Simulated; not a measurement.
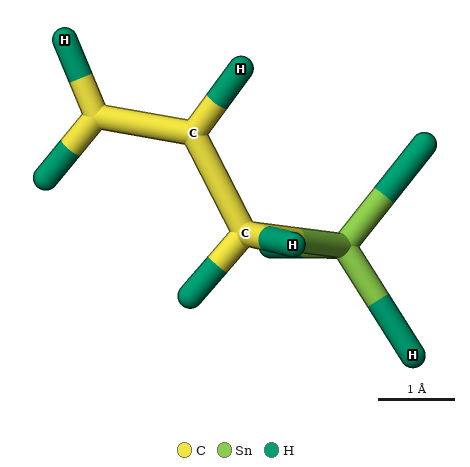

The structure as given in the input (stick view, seen at a tilt). Sticks mark near contacts. Bond lengths as drawn: C–C 1.34 to 1.49 Å, C–H 1.09 to 1.10 Å, C–Sn 2.19 Å and H–Sn 1.71 to 1.72 Å.

Run report: C₃H₈Sn, single-point calculation

System: C₃H₈Sn.
Method: RKS PBE0-D4/def2-TZVP.

The geometry comes from this level: r2SCAN-D4/def2-SVP.

### Input
```yaml
crystal:
  periodic: [false, false, false]
  atoms:
    - {symbol: C, position_ang: [-0.110023, -0.786477, 0.408291]}
    - {symbol: C, position_ang: [0.514693, 0.434898, 0.980359]}
    - {symbol: C, position_ang: [-0.142393, 1.459981, 1.544169]}
    - {symbol: Sn, position_ang: [-0.083978, -0.718564, -1.777042]}
    - {symbol: H, position_ang: [0.434669, -1.702720, 0.690778]}
    - {symbol: H, position_ang: [-1.162319, -0.897028, 0.716771]}
    - {symbol: H, position_ang: [1.610184, 0.496504, 0.901969]}
    - {symbol: H, position_ang: [-1.233912, 1.452794, 1.646804]}
    - {symbol: H, position_ang: [0.389809, 2.336955, 1.923193]}
    - {symbol: H, position_ang: [1.518959, -0.424357, -2.311257]}
    - {symbol: H, position_ang: [-1.100628, 0.558301, -2.298224]}
    - {symbol: H, position_ang: [-0.635071, -2.210278, -2.425813]}
basis:
  gaussian: {orbitals: def2-TZVP, initial_orbitals: start.molden}
hamiltonian: {xc: pbe0, dispersion: d4}
scf: {omitted_lower_state_checks: [starts]}
output: {orbitals: {seedname: orbitals}}
```

Machine: 2 threads of AMD EPYC, 54 GiB of memory available, shared host.

Launched with:
```bash
dft run in.yaml --threads 2 --pin off --events-out ev --progress --plain --max-ram 4352MiB
```

### The program's output
```
Functional definition: PBE0
  name "PBE0"
  cite "Adamo & Barone, J. Chem. Phys. 110, 6158 (1999) doi:10.1063/1.478522"
  cite "Perdew, Burke & Ernzerhof, Phys. Rev. Lett. 77, 3865 (1996) doi:10.1103/PhysRevLett.77.3865"
  parent pbe
  parameter a = 0.25
  parameter kappa = 0.804
  parameter beta = 0.06672455060314922
  exchange = (1 - a)*pbe_x(kappa = kappa, mu = beta*pi^2/3) + a*exact_x
  correlation = pbe_c(beta = beta)
these checks for a lower state are left out or cut short: starts
1353 factors; their error is unknown
mean field evaluation 1: about -9067.1619 eV, gradient 7.8e1 eV
mean field evaluation 2: about -9068.7845 eV, gradient 1.6e0 eV
mean field evaluation 4: about -9068.8569 eV, gradient 4.5e-1 eV
mean field evaluation 8: about -9068.8572 eV, gradient 2.1e-5 eV
mean field -9068.85717277 eV, -333.2743540070 hartree, gradient 2.1e-5 eV, S^2 0.000000; 0 other end points of the search recorded, 0 dependent functions left out
reference -9068.85721382 eV, -333.2743555157 hartree; 24, 24 occupied and 167, 167 virtual orbitals, 1353 factors
Total energy: -9069.06059210 eV, -333.2818295295 hartree
Checks for a lower state left out: starts
```

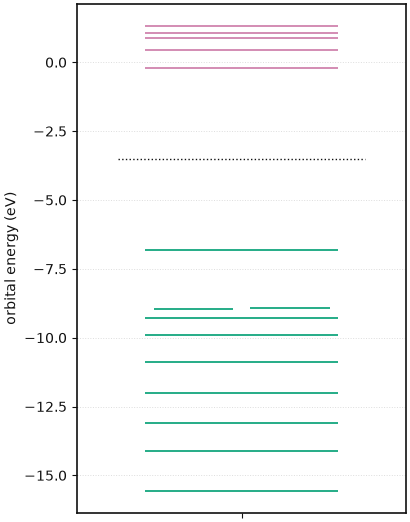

Orbital energies near the frontier; the dotted line parts filled from empty levels, and levels within 0.02 eV of each other stand side by side. Highest filled −6.83 eV, lowest empty −0.20 eV, 6.63 eV apart.

### Results in brief

| quantity | value |
| --- | --- |
| outcome | converged |
| total energy | −9069.0606 eV |
| mean-field energy | −9068.8572 eV |
| dispersion energy | −0.2034 eV |
| SCF solution under orbital rotations | stable |
| HOMO | −6.83 eV |
| LUMO | −0.20 eV |
| wall time | 2.5 s (CPU time 4.6 s) |
| peak memory | 0.43 GiB |
